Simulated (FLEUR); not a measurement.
# EuS: which magnetic order is lowest, part 3 of 3

Wanted: the moments of EuS and the energy of each order that was tried.

FLEUR MaX-R8.1; PW91 with U = 4.8 eV on Eu f; all-electron FLAPW, Dirac cores, scalar-relativistic bands.

So far, largest spin moment in the muffin-tin sphere (μB): step 2 (run 1 (ferro +)) 6.93; step 3 (start 2: antiferro q=(0,1/2,1/2) +-) 6.92; step 4 (run 3 (antiferro q=(0,0,1/2) +-)) 6.93.

The database entry behind the starting cell differs from later determinations by our own check (0.1 to 0.3 % short, probably kX units), so it need not match the best structure at ambient conditions.

## 5. Order 4, typed as no spin polarisation

A spinless run shows what the cell costs with no moments; under a U that can hold a penalty on part-filled orbitals beside the lost exchange.

The k list default-1 (kpts.xml, not shown) is a Γ-centred 6×6×6 mesh.

Contents of inp.xml:

```
<?xml version="1.0" encoding="UTF-8" standalone="no"?>
<fleurInput fleurInputVersion="0.39">
   <comment>
      EuS
   </comment>
   <calculationSetup>
      <cutoffs Kmax="3.6" Gmax="10.8" GmaxXC="10.8" numbands="0"/>
      <scfLoop itmax="130" minDistance="0.0001" maxIterBroyd="15" imix="Anderson" alpha="0.05" precondParam="0.0" spinf="2.0" sdNocoIR="T"/>
      <coreElectrons ctail="T" frcor="F" kcrel="0" coretail_lmax="0"/>
      <xcFunctional name="pw91" relativisticCorrections="F"/>
      <magnetism jspins="1"/>
      <soc l_soc="F" theta="0.0" phi="0.0" spav="F"/>
      <expertModes spex="0" secvar="F"/>
      <geometryOptimization l_f="F" forcealpha="1.0" forcemix="BFGS" epsdisp="0.00001" epsforce="0.00001"/>
      <ldaU l_linMix="F" mixParam="0.05" spinf="1.0"/>
   </calculationSetup>
   <cell>
      <bzIntegration valenceElectrons="23.0" mode="hist" fermiSmearingEnergy="0.00110248">
         <kPointListSelection listName="default-1"/>
         <xi:include xmlns:xi="http://www.w3.org/2001/XInclude" href="kpts.xml"> </xi:include>
      </bzIntegration>
      <xi:include xmlns:xi="http://www.w3.org/2001/XInclude" href="sym.xml"> </xi:include>
      <bulkLattice scale="1.0">
         <bravaisMatrix>
            <row-1>    0.0000000000000000     5.6285492621210995     5.6285492621210995</row-1>
            <row-2>    5.6285492621210995     0.0000000000000000     5.6285492621210995</row-2>
            <row-3>    5.6285492621210995     5.6285492621210995     0.0000000000000000</row-3>
         </bravaisMatrix>
      </bulkLattice>
   </cell>
   <atomSpecies>
      <species name="Europium (Eu)" element="Eu" atomicNumber="63">
         <mtSphere radius="2.8" gridPoints="925" logIncrement="0.014"/>
         <atomicCutoffs lmax="10" lnonsphr="8"/>
         <electronConfig flipSpins="F">
            <coreConfig>(1s1/2) (2s1/2) (2p1/2) (2p3/2) (3s1/2) (3p1/2) (3p3/2) (4s1/2) (3d3/2) (3d5/2) (4p1/2) (4p3/2) (4d3/2) (4d5/2)</coreConfig>
            <valenceConfig>(5s1/2) (5p1/2) (5p3/2) (6s1/2) (4f5/2) (4f7/2)</valenceConfig>
            <stateOccupation state="(4f5/2)" spinUp="1.500000" spinDown="1.500000"/>
            <stateOccupation state="(4f7/2)" spinUp="2.000000" spinDown="2.000000"/>
         </electronConfig>
         <energyParameters s="6" p="6" d="5" f="4"/>
         <ldaU l="3" U="4.8" J="0.0" l_amf="F"/>
         <lo type="SCLO" l="0" n="5" eDeriv="0"/>
         <lo type="SCLO" l="1" n="5" eDeriv="0"/>
      </species>
      <species name="Sulfur (S)" element="S" atomicNumber="16">
         <mtSphere radius="2.17" gridPoints="717" logIncrement="0.016"/>
         <atomicCutoffs lmax="8" lnonsphr="6"/>
         <electronConfig flipSpins="F">
            <coreConfig>(1s1/2) (2s1/2) (2p1/2) (2p3/2)</coreConfig>
            <valenceConfig>(3s1/2) (3p1/2) (3p3/2)</valenceConfig>
            <stateOccupation state="(3p1/2)" spinUp="0.666667" spinDown="0.666667"/>
            <stateOccupation state="(3p3/2)" spinUp="1.333333" spinDown="1.333333"/>
         </electronConfig>
         <energyParameters s="3" p="3" d="3" f="4"/>
      </species>
   </atomSpecies>
   <atomGroups>
      <atomGroup species="Europium (Eu)">
         <relPos label="                   1">.0000000000 .0000000000 .0000000000</relPos>
         <force calculate="T" relaxXYZ="TTT"/>
      </atomGroup>
      <atomGroup species="Sulfur (S)">
         <relPos label="                   2">1.000/2.000 1.000/2.000 1.000/2.000</relPos>
         <force calculate="T" relaxXYZ="TTT"/>
      </atomGroup>
   </atomGroups>
   <output dos="F" band="F" slice="F">
      <bandDOS minEnergy="-.5*Htr" maxEnergy="0.5*Htr" sigma="0.015" storeEVData="T"/>
      <plotting iplot="0" polar="F">
         <plot TwoD="T" vec1="  1.0  0.0  0.0" vec2="  0.0  1.0  0.0" vec3="  0.0  0.0  1.0" zero="  0.0  0.0  0.0" file="plot"/>
      </plotting>
      <moessbauerParams electricFieldGradient="F" isomerShift="F" coreHyperfine="F" valenceHyperfine="F"/>
   </output>
</fleurInput>
```

Contents of crystal.txt:

```
EuS
&input film=F cartesian=F /
0.00000000000  2.97850000000  2.97850000000
2.97850000000  0.00000000000  2.97850000000
2.97850000000  2.97850000000  0.00000000000
1.8897261246
1.0 1.0 1.0

2
63 0.00000000000  0.00000000000  0.00000000000
16 0.50000000000  0.50000000000  0.50000000000

&kpt div1=6 div2=6 div3=6 gamma=T /
```

The run is started by

```bash
> OMP_NUM_THREADS=1 inpgen -f crystal.txt > inpgen.log  # inp.xml is then edited as shown
> OMP_NUM_THREADS=1 mpirun -n 4 fleur_MPI > fleur.log
```

Log:

```text
[banner, memory and clock lines left out]
Welcome to FLEUR        (www.flapw.de)
      MaX-Release 8.1          (www.max-centre.eu)

 ========== k-point set info ==========
 Selected k-point list: default-1
 k-point list type: mesh
 6 x 6 x 6
 Number of k points: 16

 [... set-up left out ...]
 no density matrix found ... skipping LDA+U
 Reset of history
 Iteration:     1   Distance:      61.90576111 me/bohr^3
 Iteration:     2   Distance:      50.09608760 me/bohr^3
 Iteration:     3   Distance:      59.58424089 me/bohr^3
 Iteration:     4   Distance:      35.33185595 me/bohr^3
[...]
<sumOfEigenvalues value="    -6908.7330510234">
               <coreElectrons value="-6904.8395274129"/>
               <valenceElectrons value="-3.8935236105"/>
            </sumOfEigenvalues>
         [... left out ...]
            <freeEnergy value="-11252.9754805473"/>
            <extrapolationTo0K value="-11252.9752614363"/>
         </totalEnergy>
         [... left out ...]
         <ldaUDensityMatrixConvergence>
            <distance spin="1" distance="0.000005"/>
         </ldaUDensityMatrixConvergence>
         <densityConvergence units="me/bohr^3">
            <chargeDensity spin="1" distance="0.0000827170"/>
         </densityConvergence>
      </iteration>
```

The job ended after 22 s (4 MPI ranks of Arm Neoverse V1, shared host; peak memory 0.21 GiB).

This step gave:

```yaml
free_energy: -306209.0622 eV
program_s_band_gap_on_this_mesh_in_a_metal_only_a_level_spacing: 0.01645 eV
final_state: non-magnetic (no spin polarisation)
```

It lies 8109 meV a seeded atom over the first start.

## 6. Energies of the orders

Free energies are divided by the number of seeded atoms, so that cells of unlike size compare. Wavevectors q in the names are fractions of the primitive cell's reciprocal vectors.

Orders:

```
                     start                                  final state  typed order kept  energy over the lowest (meV a seeded atom)  largest sphere moment (μB)  net moment (μB a primitive cell)  mesh matched  CPU time (s)
                   ferro +  ferromagnetic, with opposed induced moments               yes                                           0                       6.931                                 7           yes         44.97
antiferro q=(0,1/2,1/2) +-                            antiferromagnetic               yes                                       7.312                       6.924                                 0           yes         259.1
  antiferro q=(0,0,1/2) +-                            antiferromagnetic               yes                                       4.253                       6.934                                 0           yes         229.9
      no spin polarisation                                 non-magnetic                 -                                        8109                           0                                 0           yes         86.05
```

## 7. Spin–orbit coupling, moments along [001]

Spin–orbit coupling ties the spins to the lattice and lets orbital moments form.

A new self-consistent run of the start ferro +, with the moments along z. Here n_mmp_mat seeds f states of whole m by Hund's three rules.

Contents of inp.xml:

```
<?xml version="1.0" encoding="UTF-8" standalone="no"?>
<fleurInput fleurInputVersion="0.39">
   <comment>
      EuS
   </comment>
   <calculationSetup>
      <cutoffs Kmax="3.6" Gmax="10.8" GmaxXC="10.8" numbands="63"/>
      <scfLoop itmax="130" minDistance="0.0001" maxIterBroyd="15" imix="Anderson" alpha="0.05" precondParam="0.0" spinf="2.0" sdNocoIR="T"/>
      <coreElectrons ctail="T" frcor="F" kcrel="0" coretail_lmax="0"/>
      <xcFunctional name="pw91" relativisticCorrections="F"/>
      <magnetism jspins="2"/>
      <soc l_soc="T" theta="0.0" phi="0.0" spav="F"/>
      <expertModes spex="0" secvar="F"/>
      <geometryOptimization l_f="F" forcealpha="1.0" forcemix="BFGS" epsdisp="0.00001" epsforce="0.00001"/>
      <ldaU l_linMix="F" mixParam="0.05" spinf="1.0"/>
   </calculationSetup>
   <cell>
      <bzIntegration valenceElectrons="23.0" mode="hist" fermiSmearingEnergy="0.00110248">
         <kPointListSelection listName="default-1"/>
         <xi:include xmlns:xi="http://www.w3.org/2001/XInclude" href="kpts.xml"> </xi:include>
      </bzIntegration>
      <xi:include xmlns:xi="http://www.w3.org/2001/XInclude" href="sym.xml"> </xi:include>
      <bulkLattice scale="1.0">
         <bravaisMatrix>
            <row-1>    0.0000000000000000     5.6285492621210995     5.6285492621210995</row-1>
            <row-2>    5.6285492621210995     0.0000000000000000     5.6285492621210995</row-2>
            <row-3>    5.6285492621210995     5.6285492621210995     0.0000000000000000</row-3>
         </bravaisMatrix>
      </bulkLattice>
   </cell>
   <atomSpecies>
      <species name="Europium (7.000" element="Eu" atomicNumber="63">
         <mtSphere radius="2.8" gridPoints="925" logIncrement="0.014"/>
         <atomicCutoffs lmax="10" lnonsphr="8"/>
         <electronConfig flipSpins="F">
            <coreConfig>(1s1/2) (2s1/2) (2p1/2) (2p3/2) (3s1/2) (3p1/2) (3p3/2) (4s1/2) (3d3/2) (3d5/2) (4p1/2) (4p3/2) (4d3/2) (4d5/2)</coreConfig>
            <valenceConfig>(5s1/2) (5p1/2) (5p3/2) (6s1/2) (4f5/2) (4f7/2)</valenceConfig>
            <stateOccupation state="(4f5/2)" spinUp="3.0" spinDown="0.0"/>
            <stateOccupation state="(4f7/2)" spinUp="4.0" spinDown="0.0"/>
         </electronConfig>
         <energyParameters s="6" p="6" d="5" f="4"/>
         <ldaU l="3" U="4.8" J="0.0" l_amf="F"/>
         <lo type="SCLO" l="0" n="5" eDeriv="0"/>
         <lo type="SCLO" l="1" n="5" eDeriv="0"/>
      </species>
      <species name="Sulfur (S)" element="S" atomicNumber="16">
         <mtSphere radius="2.17" gridPoints="717" logIncrement="0.016"/>
         <atomicCutoffs lmax="8" lnonsphr="6"/>
         <electronConfig flipSpins="F">
            <coreConfig>(1s1/2) (2s1/2) (2p1/2) (2p3/2)</coreConfig>
            <valenceConfig>(3s1/2) (3p1/2) (3p3/2)</valenceConfig>
            <stateOccupation state="(3p1/2)" spinUp="0.666667" spinDown="0.666667"/>
            <stateOccupation state="(3p3/2)" spinUp="1.333333" spinDown="1.333333"/>
         </electronConfig>
         <energyParameters s="3" p="3" d="3" f="4"/>
      </species>
   </atomSpecies>
   <atomGroups>
      <atomGroup species="Europium (7.000">
         <relPos label="                   1">.0000000000 .0000000000 .0000000000</relPos>
         <force calculate="T" relaxXYZ="TTT"/>
      </atomGroup>
      <atomGroup species="Sulfur (S)">
         <relPos label="                   2">1.000/2.000 1.000/2.000 1.000/2.000</relPos>
         <force calculate="T" relaxXYZ="TTT"/>
      </atomGroup>
   </atomGroups>
   <output dos="F" band="F" slice="F">
      <bandDOS minEnergy="-.5*Htr" maxEnergy="0.5*Htr" sigma="0.015" storeEVData="T"/>
      <plotting iplot="0" polar="F">
         <plot TwoD="T" vec1="  1.0  0.0  0.0" vec2="  0.0  1.0  0.0" vec3="  0.0  0.0  1.0" zero="  0.0  0.0  0.0" file="plot"/>
      </plotting>
      <moessbauerParams electricFieldGradient="F" isomerShift="F" coreHyperfine="F" valenceHyperfine="F"/>
   </output>
</fleurInput>
```

Contents of crystal.txt:

```
EuS
&input film=F cartesian=F /
0.00000000000  2.97850000000  2.97850000000
2.97850000000  0.00000000000  2.97850000000
2.97850000000  2.97850000000  0.00000000000
1.8897261246
1.0 1.0 1.0

2
63 0.00000000000  0.00000000000  0.00000000000 : 7.000
16 0.50000000000  0.50000000000  0.50000000000

&soc 0.0000000 0.0000000 /
&kpt div1=6 div2=6 div3=6 gamma=T /
```

Log:

```text
[banner, memory and clock lines left out]
Welcome to FLEUR        (www.flapw.de)
      MaX-Release 8.1          (www.max-centre.eu)

 ========== k-point set info ==========
 Selected k-point list: default-1
 k-point list type: mesh
 6 x 6 x 6
 Number of k points: 36

 [... set-up left out ...]
 Iteration:     1   Distance:       6.89306344 me/bohr^3
 Iteration:     2   Distance:       5.96365340 me/bohr^3
 Iteration:     3   Distance:       3.25560267 me/bohr^3
 Iteration:     4   Distance:       2.71233826 me/bohr^3
 Iteration:     5   Distance:       1.60013741 me/bohr^3
 Iteration:     6   Distance:       1.25062101 me/bohr^3
 Iteration:     7   Distance:       0.27562511 me/bohr^3
 Iteration:     8   Distance:       0.23669940 me/bohr^3
 Iteration:     9   Distance:       0.03945778 me/bohr^3
 Iteration:    10   Distance:       0.03789318 me/bohr^3
 Iteration:    11   Distance:       0.00737234 me/bohr^3
 Iteration:    12   Distance:       0.00719107 me/bohr^3
 Iteration:    13   Distance:       0.00167069 me/bohr^3
 Iteration:    14   Distance:       0.00022882 me/bohr^3
 Iteration:    15   Distance:       0.00019104 me/bohr^3
 Iteration:    16   Distance:       0.00016838 me/bohr^3
 Iteration:    17   Distance:       0.00008146 me/bohr^3

 ********************************************************************
 Run finished successfully
 Stop message:
   all done
 ********************************************************************

--- out.xml (last complete iteration) ---
<iteration numberForCurrentRun="   17" overallNumber="   17">
         [... left out ...]
         <bandgap value="0.2454660064" units="eV"/>
         <sumValenceSingleParticleEnergies value="-2.8367051284" units="Htr"/>
         <FermiEnergy value="0.2475318072" units="Htr"/>
         [... left out ...]
         <magneticMomentsInMTSpheres units="muBohr">
            <globalMagMoment atomType="1" vec="0.00000   0.00000   6.92269"/>
            <globalMagMoment atomType="2" vec="0.00000   0.00000  -0.06080"/>
         </magneticMomentsInMTSpheres>
         <orbitalMomentsInMTSpheres units="muBohr">
            <globalMagMoment atomType="1" vec="0.00000   0.00000  -0.01587"/>
            <globalMagMoment atomType="2" vec="0.00000   0.00000  -0.00037"/>
         </orbitalMomentsInMTSpheres>
         [... left out ...]
         <totalEnergy value="   -11253.2841905273" units="Htr">
            <sumOfEigenvalues value="    -6898.1688842034">
               <coreElectrons value="-6895.3321790750"/>
               <valenceElectrons value="-2.8367051284"/>
            </sumOfEigenvalues>
         [... left out ...]
            <freeEnergy value="-11253.2841920619"/>
            <extrapolationTo0K value="-11253.2841912946"/>
         </totalEnergy>
         [... left out ...]
         <ldaUDensityMatrixConvergence>
            <distance spin="1" distance="0.000002"/>
            <distance spin="2" distance="0.000000"/>
         </ldaUDensityMatrixConvergence>
         <densityConvergence units="me/bohr^3">
            <chargeDensity spin="1" distance="0.0000474732"/>
            <chargeDensity spin="2" distance="0.0000382886"/>
            <overallChargeDensity distance="0.0000814551"/>
            <spinDensity distance="0.0000283639"/>
         </densityConvergence>
      </iteration>
```

Wall time 37 s (4 MPI ranks); peak memory 0.3 GiB; 2.4 min of CPU time.

Spin moment in the muffin-tin sphere by atom:

```
atom  spin moment in the muffin-tin sphere (μB)
 Eu1                                       6.92
  S2                                      -0.06
```

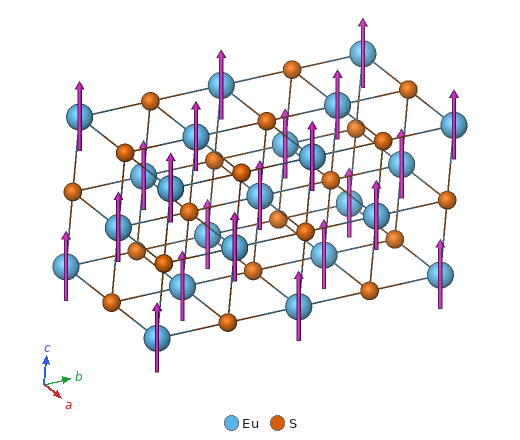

Spin moment in the muffin-tin sphere as arrows, the longest 6.92 μB. Up and down stand for the sign. Arrows give size and sign along the axis of quantisation, drawn up and down the page. 1×2×1 conventional cells are drawn. Some periodic images of atoms are drawn too.

Read from the output:

- free energy: -306217.4627 eV
- program's band gap on this mesh (in a metal only a level spacing): 0.2455 eV
- magnetization: 6.991 μB
- final state: ferromagnetic, with opposed induced moments
- orbital moment along the spin: -0.01587 μB

Orbital moment in the sphere, along the spin axis by atom:

```
atom  orbital moment in the sphere, along the spin axis (μB)
 Eu1                                                 -0.0159
  S2                                                 -0.0004
```

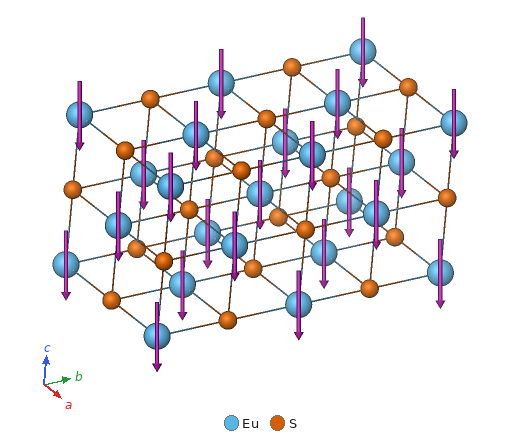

Orbital moment in the sphere, along the spin axis as arrows, the longest 0.0159 μB. Up and down stand for the sign. Arrows give size and sign along the axis of quantisation, drawn up and down the page. 1×2×1 conventional cells are drawn. Some periodic images of atoms are drawn too.

## 8. Outcome

* lowest state found: ferromagnetic (typed ferro +)
* largest site spin moment: 6.93 μB
* next finished state: antiferromagnetic, 4.25 meV a seeded atom higher
* spinless run over the lowest (under a U no clean measure of the moments): 8109 meV a seeded atom
* orbital moment on the atom of largest spin, along its spin (spin–orbit run): -0.0159 μB
* spin plus orbital moment: Eu 6.91 μB

The lowest state found is ferromagnetic, reached from the start ferro +, with moments up to 6.93 μB. The next finished state costs 4.3 meV a seeded atom. Under a U a spinless run can be left with part-filled orbitals, which the U penalises, or fall into a low-spin state, so its energy is no clean measure of what the moments gain. The shell is near half filling, where Hund's rules give no orbital moment. Only 4 starts were tried; other patterns of signs, canted and longer-period orders were not. The f shell is half filled, so the spin-only picture is fair.

[Logs and program files are shortened in this print: banners, set-up blocks, solver, clock and traceback lines can be left out without a mark of their own.]

[Logs are printed without paths, hosts, clocks, repeated set-up lines and the standing remarks that a program may print on its own settings, such as how far it seeks lower states.]

[Hosts, paths, dates, database ids (printed as entryN), source tags and the programs' standing remarks are cut or masked in the printed files.]

[Where a cell is said to come from a database of computed structures, the database is the Materials Project.]
